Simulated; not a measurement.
## WC (Qusongite, P-6m2): mode 4 A2'' against volume, fitted and tested on a withheld row

System: WC (Qusongite, P-6m2), 1 C and 1 W in the cell. From the study “WC (Qusongite, P-6m2): zone-centre modes under pressure”.

Method: DFT LDA, scalar-relativistic, plane waves, PAW; PAW set soft_1. Settings shared by all rows: cutoff 420 eV. These are harmonic frequencies at zero temperature: anharmonic shifts, linewidths and thermal expansion are left out. Spin-orbit coupling is left out, which can matter for the heavy elements here. The PAW files were made for PBE; the program adapts parts of them to the functional of the run, but their partial waves stay those of PBE, an approximation that was not tested in this session. Only the zone centre was solved, so an instability at another wavevector cannot show here.

Each mode is tracked from rest by its pattern, and modes that stay within 0.3 cm⁻¹ of each other stand once; shape and atoms are relaxed in each cell where symmetry leaves them free; all runs use 18×18×16 k points and Methfessel-Paxton smearing of 0.2 eV.

Computed values, one withheld:

| volume (Å³/atom) | mode 4 A2'' (cm⁻¹) |
| --- | --- |
| 9.1171 | 742.9 |
| 9.3197 | 713.1 |
| 9.5223 | 684.1 |
| 9.7249 | 655.8 |
| 9.9275 | 628.2 |
| 10.029 | ? |
| 10.13 | 601.3 |
| 10.333 | 575.0 |
| 10.535 | 549.1 |
| 10.738 | 523.7 |

**Question.** What mode 4 A2'' should the row at volume = 10.029 Å³/atom hold? Fit a suitable law to the other rows.

**Law.** A mode obeys ln ω = const − γ ln V where its Grüneisen parameter γ is constant; over this range γ drifts, so a cubic in u = ln(V/10.029) is fitted. In symbols, ln ω = c0 + c1 u + c2 u² + c3 u³, with mode 4 A2'' in cm⁻¹.

**Fit.** Least squares on 9 rows gives c0 = 6.4212, c1 = -2.1696, c2 = -2.2991 and c3 = -4.0854.

| volume (Å³/atom) | ln ω | computed | fit | computed − fit |
| --- | --- | --- | --- | --- |
| 9.1171 | 6.6106 | 742.9 | 742.98 | -0.08 |
| 9.3197 | 6.5696 | 713.1 | 713.07 | 0.03 |
| 9.5223 | 6.5281 | 684.1 | 684.08 | 0.02 |
| 9.7249 | 6.4859 | 655.8 | 655.86 | -0.06 |
| 9.9275 | 6.4429 | 628.2 | 628.31 | -0.11 |
| 10.13 | 6.3991 | 601.3 | 601.38 | -0.08 |
| 10.333 | 6.3544 | 575.0 | 574.93 | 0.07 |
| 10.535 | 6.3083 | 549.1 | 549.14 | -0.04 |
| 10.738 | 6.2609 | 523.7 | 523.73 | -0.03 |

At u = 0 the slope gives γ = −c1 = 2.17, and γ changes by −2 c2 = 4.6 per unit of ln V.

**Prediction.** At volume = 10.029 Å³/atom, the fit gives ln ω = 6.4212, so the law predicts 614.74 cm⁻¹. The computed value is 614.7 cm⁻¹, within one unit of its last digit of the prediction. The row lies between fitted rows, so this is an interpolation.

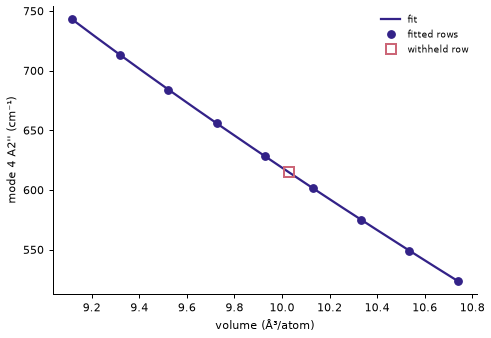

The rows, the fitted law and the withheld row.

Wall times in the study that this comes from, which may hold more runs than are used here (LDA, WC, 2 atoms, cutoff 420 eV), all on 4 threads of Intel Xeon at 2.70GHz, shared host:

| run | k-mesh | runs | wall time |
| --- | --- | --- | --- |
| cell relaxation | 9×9×8 | 1 | 3.7 s |
| cell relaxation | 18×18×14 | 1 | 12 s |
| cell relaxation | 18×18×16 | 10 | 9.1 to 18 s each |
| DFPT phonons | 18×18×16 | 10 | 26 to 33 s each |

[Hosts, paths, dates, database ids (printed as entryN), source tags and the programs' standing remarks are cut or masked in the printed files.]
